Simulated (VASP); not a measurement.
# Band structure of HfO₂, by element

HfO₂ (space group Fm3̄m, No. 225); a = 4.982 Å. Computed with LDA in VASP (a plane-wave cutoff of 460 eV and 8 × 8 × 8 k-points). The size of the dots shows how much of each state lies on each element, as shares of the weight projected on atoms.

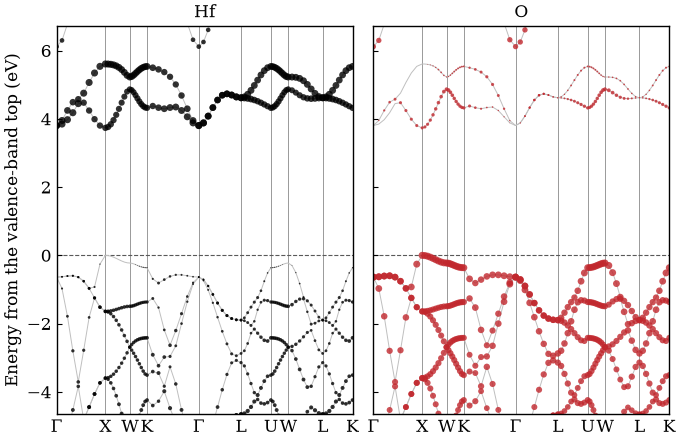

At the valence-band top, at X, nearly all of the weight lies on O. At the conduction-band bottom, at X, 81 % of the weight lies on Hf and 19 % on O. Both band edges lie at X on this path. The smallest gap on the path, 3.73 eV, is a vertical one to within 0.01 eV. LDA as a rule gives too small a gap, so the measured one is probably larger. Spin–orbit coupling is left out; with Hf in the crystal it would split and shift some of these bands, gaps included. Pure HfO₂ takes this form only at high temperature.

Run time: 9 s on 4 MPI ranks of Intel Xeon 6975P-C (Granite Rapids), shared host (VASP, SCF and bands, LDA, HfO2, 3 atoms, k-mesh 8×8×8, cutoff 460 eV).
